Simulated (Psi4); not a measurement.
# CSeO (carbonyl selenide) at BHLYP/def2-TZVP

What is the vertical ionisation energy of CSeO (carbonyl selenide) at BHLYP/def2-TZVP? 

The calculation is run with Psi4 1.11.

**What was measured.**

From NIST CCCBDB, for the gas: dipole moment 0.75 D.

How close the calculation comes is told below.

### Step 1. Starting point

The species is CSeO (3 atoms), meant as a singlet with charge 0. SMILES: `O=C=[Se]`. The shape is that of a PBE0-D4/def2-TZVP optimisation.

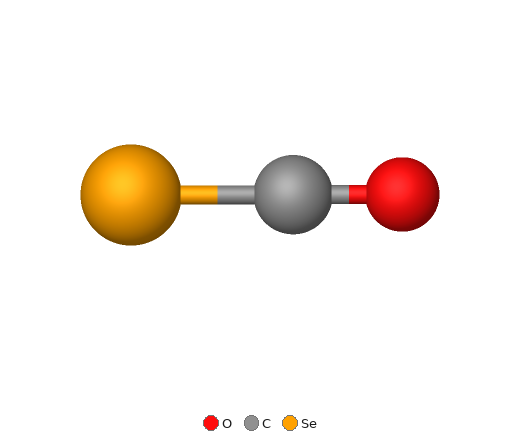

The structure, seen from a chosen angle (oxygen red, carbon grey, selenium orange).

### Step 2. Energy and forces at BHLYP/def2-TZVP

job.dat reads:

```
memory 2200 mb

molecule {
  O     -0.819960     0.994920    -0.346520
  C     -0.114120     0.138480    -0.048230
  Se     0.934090    -1.133390     0.394750
  symmetry c1
  no_reorient
  no_com
}

set basis def2-TZVP
set reference rks
set puream true
set e_convergence 1e-09
set d_convergence 1e-08
set scf_type pk
set dft_radial_points 99
set dft_spherical_points 590

result, w = gradient("bhhlyp", return_wfn=True)
oeprop(w, "MAYER_INDICES", "LOWDIN_CHARGES", "WIBERG_LOWDIN_INDICES")
```

Started as:

```sh
psi4 -i job.dat -o job.out -n 1
```

job.out:

```text
[...]
  Running in c1 symmetry.
[...]
  Nuclear repulsion =  135.757233553286937
[...]
  Multiplicity = 1
[...]
  Nalpha       = 24
  Nbeta        = 24
[...]
    Number of basis functions: 110
[...]
   @RKS iter   1: -2514.19987066346448   -2.31964e+00   1.82683e-02 ADIIS/DIIS
[...]
   @RKS iter  11: -2514.86481043965614   -1.90994e-11   8.54935e-09 DIIS
[...]
    Orbital Energies [Eh]
    ---------------------
    Doubly Occupied:
       1A   -456.572900     2A    -59.077038     3A    -52.958247
       4A    -52.956211     5A    -52.956211     6A    -19.780923
       7A    -10.765698     8A     -8.259550     9A     -6.126377
      10A     -6.117791    11A     -6.117791    12A     -2.342739
      13A     -2.337989    14A     -2.337989    15A     -2.330133
      16A     -2.330133    17A     -1.300262    18A     -0.883671
      19A     -0.653927    20A     -0.559936    21A     -0.559936
      22A     -0.528998    23A     -0.331922    24A     -0.331922
[...]
  @RKS Final Energy: -2514.86481043965614
   => Energetics <=
    Nuclear Repulsion Energy =            135.7572335532869374
    One-Electron Energy =               -3767.6417775035647537
    Two-Electron Energy =                1168.6835173879767353
    DFT Exchange-Correlation Energy =     -51.6637838773550584
    Empirical Dispersion Energy =           0.0000000000000000
    VV10 Nonlocal Energy =                  0.0000000000000000
    Total Energy =                      -2514.8648104396561394
[...]
 Multipole Moments:
 ------------------------------------------------------------------------------------
     Multipole            Electronic (a.u.)      Nuclear  (a.u.)        Total (a.u.)
 ------------------------------------------------------------------------------------
 L = 1.  Multiply by 2.5417464519 to convert [e a0] to [Debye]
 Dipole X            :        -46.1483637           46.3259935            0.1776298
 Dipole Y            :         55.9944119          -56.2099414           -0.2155295
 Dipole Z            :        -19.5024202           19.5774871            0.0750669
 Magnitude           :                                                    0.2892064
[...]
  -Total Gradient:
     Atom            X                  Y                   Z
    ------   -----------------  -----------------  -----------------
       1       -0.019299100906     0.023416383243    -0.008155720289
       2        0.019217097942    -0.023316594888     0.008120974506
       3        0.000081348125    -0.000098993705     0.000034469023
[...]
```

Run time: 36 s. Hardware: 1 thread of AMD EPYC 7R43 (Zen 3), shared host; peak memory 0.94 GiB.

### Step 3. The doublet cation

job.json reads:

```json
{
 "schema_name": "qcschema_input",
 "schema_version": 1,
 "molecule": {
  "schema_name": "qcschema_molecule",
  "schema_version": 2,
  "symbols": ["O", "C", "Se"],
  "geometry": [-1.54949983, 1.88012632, -0.6548279, -0.21565555, 0.26168927, -0.09114149, 1.76517428, -2.14179669, 0.74596939],
  "molecular_charge": 1,
  "molecular_multiplicity": 2,
  "fix_symmetry": "c1"
 },
 "driver": "gradient",
 "model": {
  "method": "bhhlyp",
  "basis": "def2-TZVP"
 },
 "keywords": {
  "reference": "uks",
  "puream": true,
  "e_convergence": 1e-09,
  "d_convergence": 1e-08,
  "scf_type": "pk",
  "dft_radial_points": 99,
  "dft_spherical_points": 590,
  "maxiter": 100
 }
}
```

Started as:

```sh
psi4 --qcschema job.json -n 1 --memory 2200MB
```

stdout:

```text
[...]
  Running in c1 symmetry.
[...]
  Nuclear repulsion =  135.757233535080303
[...]
  Multiplicity = 2
[...]
  Nalpha       = 24
  Nbeta        = 23
[...]
    Number of basis functions: 110
[...]
   @UKS iter   1: -2513.95009353723844   -2.06986e+00   1.72276e-02 ADIIS/DIIS
[...]
   @UKS iter  15: -2514.48092956424807   -1.86446e-11   8.87285e-09 DIIS
[...]
   @S^2 Observed:                7.674242463E-01
[...]
    Orbital Energies [Eh]
    ---------------------
    Alpha Occupied:
       1A   -456.904528     2A    -59.406198     3A    -53.289722
       4A    -53.286532     5A    -53.283894     6A    -20.074477
       7A    -11.036534     8A     -8.589469     9A     -6.458215
      10A     -6.452050    11A     -6.441295    12A     -2.673240
      13A     -2.671778    14A     -2.661751    15A     -2.659440
      16A     -2.657481    17A     -1.574553    18A     -1.199580
      19A     -0.921206    20A     -0.836481    21A     -0.823599
      22A     -0.822287    23A     -0.658235    24A     -0.619520
    Alpha Virtual:
      25A     -0.272333    26A     -0.259677    27A     -0.204273
[...]
  @UKS Final Energy: -2514.48092956424807
   => Energetics <=
    Nuclear Repulsion Energy =            135.7572335350803030
    One-Electron Energy =               -3752.8823789103553281
    Two-Electron Energy =                1154.1371492802848024
    DFT Exchange-Correlation Energy =     -51.4929334692575011
    Empirical Dispersion Energy =           0.0000000000000000
    VV10 Nonlocal Energy =                  0.0000000000000000
    Total Energy =                      -2514.4809295642476172
[...]
 Multipole Moments:
 ------------------------------------------------------------------------------------
     Multipole            Electronic (a.u.)      Nuclear  (a.u.)        Total (a.u.)
 ------------------------------------------------------------------------------------
 L = 1.  Multiply by 2.5417464519 to convert [e a0] to [Debye]
 Dipole X            :         -0.0000189            0.0000204            0.0000014
 Dipole Y            :         -0.0000034            0.0000033           -0.0000000
 Dipole Z            :         -6.9557002            6.9137847           -0.0419155
 Magnitude           :                                                    0.0419155
[...]
  -Total Gradient:
     Atom            X                  Y                   Z
    ------   -----------------  -----------------  -----------------
       1       -0.000000190751    -0.000000060138     0.079982947198
       2        0.000000136721     0.000000070765    -0.124683454220
       3        0.000000054047    -0.000000010623     0.044701601771
[...]
```

The result, in JSON:

```text
{
 "driver": "gradient",
 "model": {
  "method": "bhhlyp",
  "basis": "def2-TZVP"
 },
 "success": true,
 "return_result": [-1.9075065047968094e-07, -6.013815808373865e-08, 0.07998294719765958, 1.367207508897056e-07, 7.076463840836376e-08, -0.12468345421958993, 5.404725370395598e-08, -1.062335055090348e-08, 0.04470160177106847],
 "properties": {
  "calcinfo_nbasis": 110,
  "calcinfo_nmo": 110,
  "calcinfo_nalpha": 24,
  "calcinfo_nbeta": 23,
  "calcinfo_natom": 3,
  "nuclear_repulsion_energy": 135.7572335350803,
  "return_energy": -2514.480929564248,
  "return_gradient": [-1.9075065047968094e-07, -6.013815808373865e-08, 0.07998294719765958, 1.367207508897056e-07, 7.076463840836376e-08, -0.12468345421958993, 5.404725370395598e-08, -1.062335055090348e-08, 0.04470160177106847],
  "scf_one_electron_energy": -3752.8823789103553,
  "scf_two_electron_energy": 1154.1371492802848,
  "scf_xc_energy": -51.4929334692575,
  "scf_dipole_moment": [1.4487435159006118e-06, -1.6390676880229883e-08, -0.04191550115783205],
  "scf_total_energy": -2514.480929564248,
  "scf_total_gradient": [-1.9075065047968094e-07, -6.013815808373865e-08, 0.07998294719765958, 1.367207508897056e-07, 7.076463840836376e-08, -0.12468345421958993, 5.404725370395598e-08, -1.062335055090348e-08, 0.04470160177106847],
  "scf_iterations": 15
 }
}
```

Run time: 47 s. Hardware: 1 thread of AMD EPYC 7R43 (Zen 3), shared host; peak memory 0.94 GiB.

### Step 4. Outcome

At BHLYP/def2-TZVP:

| quantity | value |
| --- | --- |
| singlet CSeO: total energy | -2514.86481 Eh |
| singlet CSeO: dipole moment | 0.74 D |
| singlet CSeO: HOMO energy | -9.03 eV |
| singlet CSeO: LUMO energy | 0.04 eV |
| singlet CSeO: HOMO–LUMO gap | 9.07 eV |
| singlet CSeO: largest force on an atom | 1.616 eV/Å |
| doublet cation: total energy | -2514.48093 Eh |
| doublet cation: HOMO energy (highest over α and β) | -16.50 eV |
| doublet cation: LUMO energy (lowest over α and β) | -11.91 eV |
| doublet cation: ⟨S²⟩ | 0.767 |
| doublet cation: largest force on an atom | 6.411 eV/Å |
| vertical ionisation energy (to the doublet cation) | 10.446 eV |

**Reading.** The vertical ionisation energy comes to 10.45 eV (241 kcal/mol). The largest force (singlet CSeO) is 1.62 eV/Å: the shape isn't a stationary point for this species at this level. −ε(HOMO) before ionisation, 9.03 eV, is 1.41 eV below this ionisation energy. At BHLYP/def2-TZVP: Experiment gives 0.75 D for the dipole moment (NIST CCCBDB), so the computed value is 0.01 D (2.0 %) too low.
